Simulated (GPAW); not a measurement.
# Collinear magnetic orders of Fe2B with GPAW

A self-consistent run ends on one state, which hangs on the start. Several orders of Fe2B are started in GPAW and their energies compared.

Calculated with GPAW 26.7.0; PBE; plane waves with GPAW's PAW setups, scalar-relativistic.

The experiments to compare with:

“Structural transformation and magnetic properties of (Fe0.7Co0.3)2B alloys doped with 5d elements: A combined first-principles and experimental study” (2021, arxiv:2104.13724) quotes from earlier work for Fe2B, tetragonal CuAl2-type (quoted from earlier experiment): moment (total moment per 3d atom) about 1.9 μB [rounded literature value quoted in introduction; per 3d atom, temperature not stated].

The database entry behind the starting cell differs from later determinations by our own check (0.1 to 0.3 % short, probably kX units), so it need not match the best structure at ambient conditions.

### Step 1. The starting structure

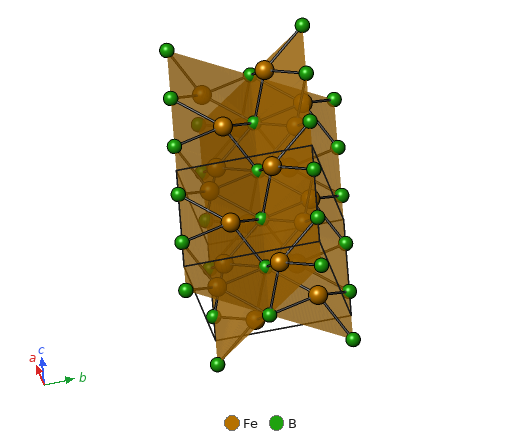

The cell as given, from a free direction (iron orange, boron green). 1×1×2 cells are drawn. This picture shows the conventional cell, with its axes. Some periodic images of atoms are drawn too.

Coordinates:

```cif
data_structure
_symmetry_space_group_name_H-M 'I4/mcm'
_symmetry_Int_Tables_number 140
_cell_length_a 5.0990
_cell_length_b 5.0990
_cell_length_c 4.2400
_cell_angle_alpha 90.000
_cell_angle_beta 90.000
_cell_angle_gamma 90.000
_cell_volume 110.24
loop_
_atom_site_label
_atom_site_type_symbol
_atom_site_symmetry_multiplicity
_atom_site_Wyckoff_symbol
_atom_site_fract_x
_atom_site_fract_y
_atom_site_fract_z
_atom_site_occupancy
Fe1 Fe 8 h 0.66700 0.16700 0.00000 1
B1 B 4 a 0.00000 0.00000 0.75000 1
```

### Step 2. Run 1 (ferro ++++)

Parallel moments need no larger cell; this start tests for a ferromagnetic state only.

order1.py reads:

```python
import json
import numpy as np
from ase import Atoms
from ase.parallel import paropen, parprint
from gpaw import GPAW

atoms = Atoms(['Fe', 'Fe', 'Fe', 'Fe', 'B', 'B'],
    cell=[[-2.5495, 2.5495, 2.12],
         [2.5495, -2.5495, 2.12],
         [2.5495, 2.5495, -2.12]],
    scaled_positions=[[0.167, 0.667, 0.834],
         [0.333, 0.167, 0.5],
         [0.833, 0.333, 0.166],
         [0.667, 0.833, 0.5],
         [0.75, 0.75, 0.0],
         [0.25, 0.25, 0.0]],
    pbc=True,
    magmoms=[2.8, 2.8, 2.8, 2.8, 0.0, 0.0])
atoms.calc = GPAW(mode={'name': 'pw', 'ecut': 700},
    xc='PBE',
    kpts={'size': (10, 10, 10), 'gamma': True},
    occupations={'name': 'fermi-dirac', 'width': 0.05},
    convergence={'density': 1e-05, 'energy': 1e-05},
    maxiter=200,
    symmetry={'tolerance': 1e-4},
    txt='order1.txt')
e = atoms.get_potential_energy(force_consistent=True)
res = {'free_energy': e, 'energy_sigma0': atoms.get_potential_energy(), 'fermi_energy': atoms.calc.get_fermi_level()}
res['moments'] = atoms.get_magnetic_moments().tolist()
res['total'] = atoms.get_magnetic_moment()
parprint('site moments (muB):', np.round(res['moments'], 3))
parprint(f"total moment: {res['total']:.3f} muB")
parprint(f'free energy: {e:.6f} eV')
atoms.calc.write('order1.gpw')
with paropen('results.json', 'w') as f:
    json.dump(res, f)
```

On the command line:

```sh
> OMP_NUM_THREADS=1 mpirun -n 4 gpaw python order1.py > order1.log
```

The program printed:

```text
site moments (muB): [ 1.986  1.986  1.986  1.986 -0.05  -0.05 ]
total moment: 7.582 muB
free energy: -51.360638 eV

--- order1.txt ---
Input parameters:
  mode=PW(ecut=700),
  convergence={'density': 1e-05, 'energy': 1e-05},
  kpts=MonkhorstPack(size=(10, 10, 10), gamma=True),
  maxiter=200,
  occupations=Occupations(name='fermi-dirac', width=0.05),
  symmetry=Symmetry(tolerance=0.0001),
  xc=XC(name='PBE')

Diagonalizing LCAO Hamiltonian
Converting LCAO to pw mode

         B
        Fe    Fe

         B
            Fe    Fe

Atoms  # Å, Bohr magnetons
|   | symbol |         x |        y |        z |    initial magnetic moments |
|---|--------|-----------|----------|----------|-----------------------------|
| 0 |     Fe |  3.401033 | 0.851533 | 0.000000 | ( 0.0000,  0.0000,  2.8000) |
| 1 |     Fe |  0.851533 | 1.697967 | 0.000000 | ( 0.0000,  0.0000,  2.8000) |
| 2 |     Fe | -0.851533 | 1.697967 | 2.120000 | ( 0.0000,  0.0000,  2.8000) |
| 3 |     Fe |  1.697967 | 0.851533 | 2.120000 | ( 0.0000,  0.0000,  2.8000) |
| 4 |      B |  0.000000 | 0.000000 | 3.180000 | ( 0.0000,  0.0000,  0.0000) |
| 5 |      B |  0.000000 | 0.000000 | 1.060000 | ( 0.0000,  0.0000,  0.0000) |

Unit cell  # Å
| periodic |         x |         y |         z |  lengths |     angles |
|----------|-----------|-----------|-----------|----------|------------|
|      yes | -2.549500 |  2.549500 |  2.120000 | 4.182619 | 104.886585 |
|      yes |  2.549500 | -2.549500 |  2.120000 | 4.182619 | 104.886585 |
|      yes |  2.549500 |  2.549500 | -2.120000 | 4.182619 | 119.090267 |

Number of symmetries: 8

BZ-sampling:
  Number of BZ points: 1000
  Number of IBZ points: 144

  Monkhorst-Pack size: [10, 10, 10]
  Monkhorst-Pack shift: [0.05, 0.05, 0.05]

K-points  # in reciprocal-cell coordinates
|     |                                coordinates |     weight |
|-----|--------------------------------------------|------------|
|   0 | (  0.00000000,   0.00000000,   0.00000000) | 0.00100000 |
|   1 | (  0.10000000,  -0.10000000,   0.00000000) | 0.00400000 |
|   2 | (  0.10000000,  -0.10000000,   0.10000000) | 0.00400000 |
|   3 | (  0.10000000,   0.00000000,   0.00000000) | 0.00800000 |
|   4 | (  0.10000000,   0.10000000,  -0.10000000) | 0.00200000 |
|   5 | (  0.20000000,  -0.20000000,  -0.10000000) | 0.00400000 |
|   6 | (  0.20000000,  -0.20000000,   0.00000000) | 0.00400000 |
|   7 | (  0.20000000,  -0.20000000,   0.10000000) | 0.00400000 |
|   8 | (  0.20000000,  -0.20000000,   0.20000000) | 0.00400000 |
|   9 | (  0.20000000,  -0.10000000,  -0.10000000) | 0.00800000 |
| ... |                                            |            |
| 143 | (  0.50000000,   0.50000000,   0.50000000) | 0.00100000 |

Plane wave coefficients: 2346
Cutoff: 700.0 eV

Spin-components: 2 (collinear spins)
Bands:           34
Projectors:      34
Spin-degeneracy: 1
Datatype:        complex128

Parallelization:
  kpt:    4
  domain: 1
  band:   1

Density:
  Valence electrons: 38.0
  Components: 2
  Grid points: [27 27 27]
  Charge: 0.0  # |e|

Potential:
  Grid points: [27 27 27]

species:
  Fe:
    name:    Iron
    Z:       26.0
    valence: 8
    core:    18
    charge:  0.0  # [|e|]
    compensation charges:
      type: gauss
      rc: 0.33  # [Å]
      lmax: 2
    cutoffs:
      filter: 2.06  # [Å]
      core: 2.67  # [Å]
    projectors
    | kind |    occ | energy [eV] | rcut [Å] |
    |------|--------|-------------|----------|
    |   4s |  2.000 |      -5.291 |    1.164 |
    |   4p |  0.000 |      -1.326 |    1.058 |
    |   3d |  6.000 |      -7.505 |    1.058 |
    |    s |        |      21.920 |    1.164 |
    |    p |        |      25.885 |    1.058 |
    |    d |        |      19.706 |    1.058 |

    Using partial waves for Fe as LCAO basis

  B:
    name:    Boron
    Z:       5.0
    valence: 3
    core:    2
    charge:  0.0  # [|e|]
    compensation charges:
      type: gauss
      rc: 0.20  # [Å]
      lmax: 2
    cutoffs:
      filter: 1.14  # [Å]
      core: 1.38  # [Å]
    projectors
    | kind |    occ | energy [eV] | rcut [Å] |
    |------|--------|-------------|----------|
    |   2s |  2.000 |      -9.443 |    0.635 |
    |   2p |  1.000 |      -3.606 |    0.635 |
    |    s |        |      17.768 |    0.635 |
    |    p |        |      23.605 |    0.635 |
    |    d |        |       0.000 |    0.635 |

    Using partial waves for B as LCAO basis

Reference energy: -139816.797534  # eV

eigensolver:
  PPCG
  Converge bands: occupied
  niter=2

density mixing:
  MSR1-Mixer
  Pratt-step length: 0.05
  Maximum mixing coefficient: 0.75
  Old densities: 10
  SVD Regularization: 0.005
  Good broyden scale: 1.0
  Trust region scale: 1.0
  Backstep threshold: 4.0
  History deletion threshold: 6.0
  Fourier metric: weight=20.0, sigma=0.015

occupation numbers:
  Fermi-Dirac:
    width: 0.0500  # eV

poisson solver:
  ecut: 5600.0  # eV

xc functional:
  name: PBE with 2 nearest neighbor stencil

convergence criteria:
- Maximum integral of absolute [dens]ity change: 1e-05 electrons / valence electron
- Maximum [total energy] change in last 3 cyles: 1e-05 eV / valence electron
- Maximum integral of absolute [eigenst]ate change: 4e-08 eV^2 / valence electron
maximum number of iterations: 200

SCF iterations
|iter     |      energy | eigst |  dens |  magmom |
|---------|-------------|-------|-------|---------|
|iter:   1|       0s |  -51.460277 | +0.51 |       | +11.2218|
|iter:   2|      33s |  -51.232541 | -1.45 | -0.87 | +11.0972|
|iter:   3|      67s |  -51.079056 | -1.39 | -0.92 | +10.0977|
|iter:   4|     100s |  -51.189902 | -2.50 | -1.18 |  +9.4970|
|iter:   5|     135s |  -51.325459 | -2.60 | -1.35 |  +8.3629|
|iter:   6|     168s |  -51.340078 | -3.34 | -1.84 |  +7.7698|
|iter:   7|     201s |  -51.341824 | -4.12 | -2.26 |  +7.5803|
|iter:   8|     232s |  -51.342191 | -4.46 | -2.53 |  +7.5721|
|iter:   9|     265s |  -51.342207 | -5.56 | -3.18 |  +7.5794|
|iter:  10|     296s |  -51.342200c| -6.40 | -3.70 |  +7.5819|
|iter:  11|     328s |  -51.342198c| -7.48c| -4.31 |  +7.5819|
|iter:  12|     343s |  -51.342197c| -7.65c| -4.71 |  +7.5818|
|iter:  13|     357s |  -51.342196c| -8.24c| -5.31c|  +7.5817|

Converged in 13 steps
Energy contributions relative to reference atoms: (reference = -139816.797534)

Energy contributions:
  Kinetic:          32.837607
  Coulomb:         -27.616823
  Zero:              0.458250
  External:          0.000000
  Xc:              -57.002789
  Entropy:          -0.036884
  Spinorbit:         0.000000
  ----------------------------
  Free energy:     -51.360638
  Extrapolated:    -51.342196

dipole moment: (-7.849064, -7.849064, 6.526692)  # |e|*Ang

Total magnetic moment: (0.000000, 0.000000, 7.581744)

Local magnetic moments
|        x |        y |         z |
|----------|----------|-----------|
| 0.000000 | 0.000000 |  1.986060 |  # Fe   0
| 0.000000 | 0.000000 |  1.986060 |  # Fe   1
| 0.000000 | 0.000000 |  1.986060 |  # Fe   2
| 0.000000 | 0.000000 |  1.986060 |  # Fe   3
| 0.000000 | 0.000000 | -0.050273 |  # B    4
| 0.000000 | 0.000000 | -0.050273 |  # B    5

Fermi level: 11.223
Eigenvalues  # (at kpt = [0.000, 0.000, 0.000])
| band index |      eig [eV] | occ [0-1] |      eig [eV] | occ [0-1] |
|------------|---------------|-----------|---------------|-----------|
|          0 |        -0.949 |     1.000 |        -0.959 |     1.000 |
|        ... |               |           |               |           |
|         10 |         7.552 |     1.000 |         8.746 |     1.000 |
|         11 |         7.882 |     1.000 |         9.134 |     1.000 |
|         12 |         8.747 |     1.000 |        10.547 |     1.000 |
|         13 |         8.856 |     1.000 |        10.822 |     1.000 |
|         14 |         9.230 |     1.000 |        11.053 |     0.968 |
|         15 |         9.361 |     1.000 |        11.441 |     0.012 |
|         16 |         9.361 |     1.000 |        11.441 |     0.012 |
|         17 |         9.594 |     1.000 |        11.771 |     0.000 |
|         18 |        10.178 |     1.000 |        12.103 |     0.000 |
|         19 |        10.178 |     1.000 |        12.103 |     0.000 |
|         20 |        10.604 |     1.000 |        12.775 |     0.000 |
|         21 |        11.579 |     0.001 |        13.619 |     0.000 |
|         22 |        12.665 |     0.000 |        14.191 |     0.000 |
|         23 |        12.665 |     0.000 |        14.191 |     0.000 |
|         24 |        14.158 |     0.000 |        15.251 |     0.000 |
|         25 |        14.158 |     0.000 |        15.251 |     0.000 |
|        ... |               |           |               |           |
|         33 |        22.226 |     0.000 |        22.020 |     0.000 |

No gap
No difference between direct/indirect transitions
```

Elapsed: 7.3 min, on 4 MPI ranks of AMD EPYC 7571, shared host; peak memory 1.3 GiB.

Spin moment in the augmentation sphere by atom:

```csv
atom,spin moment in the augmentation sphere (μB)
Fe1,1.99
Fe2,1.99
Fe3,1.99
Fe4,1.99
B5,-0.05
B6,-0.05
```

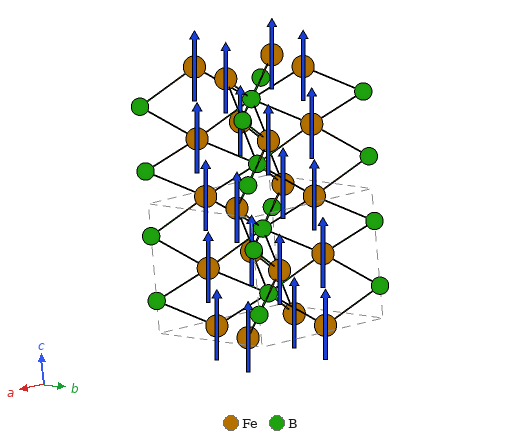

Spin moment in the augmentation sphere as arrows, the longest 1.99 μB. Up and down stand for the sign. Arrows give size and sign along the axis of quantisation, drawn up and down the page. 1×1×2 conventional cells are drawn. Some periodic images of atoms are drawn too.

Numbers from this step:

- magnetization: 7.582 μB
- final state: ferromagnetic

After 13 cycles the largest moment stands at 1.99 μB.

### Step 3. Order 2, typed as antiferro q=(0,0,1/2) +--++--+

Another pattern of signs weighs the neighbour shells otherwise.

This order needs a doubled cell of 12 atoms. Its mesh is chosen so that both cells sample the same points.

order2.py reads:

```python
import json
import numpy as np
from ase import Atoms
from ase.parallel import paropen, parprint
from gpaw import GPAW

atoms = Atoms(['Fe', 'Fe', 'Fe', 'Fe', 'Fe', 'Fe', 'Fe', 'Fe', 'B', 'B', 'B', 'B'],
    cell=[[-2.5495, 2.5495, 2.12],
         [2.5495, -2.5495, 2.12],
         [5.099, 5.099, -4.24]],
    scaled_positions=[[0.167, 0.667, 0.417],
         [0.167, 0.667, 0.917],
         [0.333, 0.167, 0.25],
         [0.333, 0.167, 0.75],
         [0.833, 0.333, 0.083],
         [0.833, 0.333, 0.583],
         [0.667, 0.833, 0.25],
         [0.667, 0.833, 0.75],
         [0.75, 0.75, 0.0],
         [0.75, 0.75, 0.5],
         [0.25, 0.25, 0.0],
         [0.25, 0.25, 0.5]],
    pbc=True,
    magmoms=[2.8, -2.8, -2.8, 2.8, 2.8, -2.8, -2.8, 2.8, 0.0, 0.0, 0.0, 0.0])
atoms.calc = GPAW(mode={'name': 'pw', 'ecut': 700},
    xc='PBE',
    kpts={'size': (10, 10, 5), 'gamma': True},
    occupations={'name': 'fermi-dirac', 'width': 0.05},
    convergence={'density': 1e-05, 'energy': 1e-05},
    maxiter=200,
    symmetry={'tolerance': 1e-4},
    txt='order2.txt')
e = atoms.get_potential_energy(force_consistent=True)
res = {'free_energy': e, 'energy_sigma0': atoms.get_potential_energy(), 'fermi_energy': atoms.calc.get_fermi_level()}
res['moments'] = atoms.get_magnetic_moments().tolist()
res['total'] = atoms.get_magnetic_moment()
parprint('site moments (muB):', np.round(res['moments'], 3))
parprint(f"total moment: {res['total']:.3f} muB")
parprint(f'free energy: {e:.6f} eV')
atoms.calc.write('order2.gpw')
with paropen('results.json', 'w') as f:
    json.dump(res, f)
```

On the command line:

```sh
> OMP_NUM_THREADS=1 mpirun -n 4 gpaw python order2.py > order2.log
```

The program printed:

```text
Input parameters:
  mode=PW(ecut=700),
  convergence={'density': 1e-05, 'energy': 1e-05},
  kpts=MonkhorstPack(size=(10, 10, 5), gamma=True),
  maxiter=200,
  occupations=Occupations(name='fermi-dirac', width=0.05),
  symmetry=Symmetry(tolerance=0.0001),
  xc=XC(name='PBE')

Diagonalizing LCAO Hamiltonian
Converting LCAO to pw mode

        FB
              FeFB
                      Fe
         B  Fe    Fe
                 B  Fe    Fe

Atoms  # Å, Bohr magnetons
|    | symbol |         x |        y |         z |    initial magnetic moments |
|----|--------|-----------|----------|-----------|-----------------------------|
|  0 |     Fe |  3.401033 | 0.851533 |  0.000000 | ( 0.0000,  0.0000,  2.8000) |
|  1 |     Fe |  5.950533 | 3.401033 | -2.120000 | ( 0.0000,  0.0000, -2.8000) |
|  2 |     Fe |  0.851533 | 1.697967 |  0.000000 | ( 0.0000,  0.0000, -2.8000) |
|  3 |     Fe |  3.401033 | 4.247467 | -2.120000 | ( 0.0000,  0.0000,  2.8000) |
|  4 |     Fe | -0.851533 | 1.697967 |  2.120000 | ( 0.0000,  0.0000,  2.8000) |
|  5 |     Fe |  1.697967 | 4.247467 | -0.000000 | ( 0.0000,  0.0000, -2.8000) |
|  6 |     Fe |  1.697967 | 0.851533 |  2.120000 | ( 0.0000,  0.0000, -2.8000) |
|  7 |     Fe |  4.247467 | 3.401033 |  0.000000 | ( 0.0000,  0.0000,  2.8000) |
|  8 |      B |  0.000000 | 0.000000 |  3.180000 | ( 0.0000,  0.0000,  0.0000) |
|  9 |      B |  2.549500 | 2.549500 |  1.060000 | ( 0.0000,  0.0000,  0.0000) |
| 10 |      B |  0.000000 | 0.000000 |  1.060000 | ( 0.0000,  0.0000,  0.0000) |
| 11 |      B |  2.549500 | 2.549500 | -1.060000 | ( 0.0000,  0.0000,  0.0000) |

Number of symmetries: 1

BZ-sampling:
  Number of BZ points: 500
  Number of IBZ points: 252

  Monkhorst-Pack size: [10, 10, 5]
  Monkhorst-Pack shift: [0.05, 0.05, 0.0]

Plane wave coefficients: 4667
Cutoff: 700.0 eV

Spin-components: 2 (collinear spins)
Bands:           50
Projectors:      68
Spin-degeneracy: 1
Datatype:        complex128

Parallelization:
  kpt:    4
  domain: 1
  band:   1

Density:
  Valence electrons: 76.0
  Components: 2
  Grid points: [27 27 54]
  Charge: 0.0  # |e|

Potential:
  Grid points: [27 27 54]

[... setups left out ...]
Reference energy: -279633.595068  # eV

convergence criteria:
- Maximum integral of absolute [dens]ity change: 1e-05 electrons / valence electron
- Maximum [total energy] change in last 3 cyles: 1e-05 eV / valence electron
- Maximum integral of absolute [eigenst]ate change: 4e-08 eV^2 / valence electron
maximum number of iterations: 200

SCF iterations
|iter     |      energy | eigst |  dens |  magmom |
|---------|-------------|-------|-------|---------|
|iter:   1|       0s | -101.730427 | +0.67 |       |  +0.0000|
|iter:   2|     170s | -101.167830 | -0.87 | -0.87 |  +0.0000|
|iter:   3|     332s | -106.979514 | +0.01 | -0.91 |  -0.0000|
|iter:   4|     498s | -106.330352 | +0.17 | -0.65 |  -0.0000|
|iter:   5|     676s | -101.329733 | -0.34 | -0.63 |  -0.0000|
|iter:   6|     858s | -101.539115 | -1.33 | -1.33 |  +0.0000|
|iter:   7|    1042s | -101.584081 | -1.88 | -1.74 |  -0.0000|
|iter:   8|    1230s | -101.597531 | -2.61 | -2.18 |  +0.0000|
|iter:   9|    1395s | -101.603088 | -2.52 | -2.20 |  -0.0000|
|iter:  10|    1553s | -101.605323 | -2.52 | -2.24 |  +0.0001|
```

Wall time 31 min (4 MPI ranks); peak memory 3.4 GiB.

The run was cut off at its time limit.

It was cut off while still iterating. More time helps where the residual falls; where it has stalled, the mixing must change.

(Part 1 of 2 ends here.)

[Logs and program files are shortened in this print: banners, set-up blocks, solver, clock and traceback lines can be left out without a mark of their own.]

[Logs are printed without paths, hosts, clocks, repeated set-up lines and the standing remarks that a program may print on its own settings, such as how far it seeks lower states.]

[Hosts, paths, dates, database ids (printed as entryN), source tags and the programs' standing remarks are cut or masked in the printed files.]

[Where a cell is said to come from a database of computed structures, the database is the Materials Project.]
